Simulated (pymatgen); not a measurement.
# Reading strain from powder lines: Mn₃GeN

Mn₃GeN (space group I4/mcm, No. 140); a = 5.242 Å and c = 8.127 Å (computed by DFT). Kinematic patterns for Cu Kα₁ radiation (1.5406 Å), computed for this cell and for copies with all axes scaled by −2.0 % and +2.0 %.

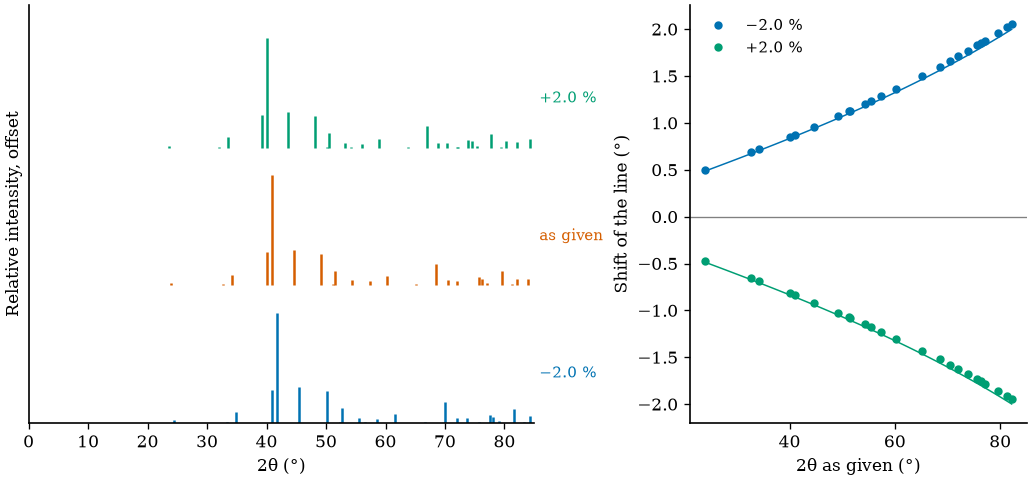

When every axis shrinks by 2.0 %, (110) at 23.99° moves by 0.50° and (420) at 82.17° by 2.05°. Differentiating Bragg's law gives Δ(2θ) = −2 tan θ · Δd/d (the curves on the right), so the same strain shifts lines at high angles most. That's why lattice constants are best taken from them. The structure is taken as given: this run doesn't tell whether it is the form that the compound takes at room conditions.

What the underlying runs cost (pymatgen, X-ray powder pattern, Mn3GeN): 3 runs, 1.6 s each, on 1 thread of Arm Neoverse V1, shared host.
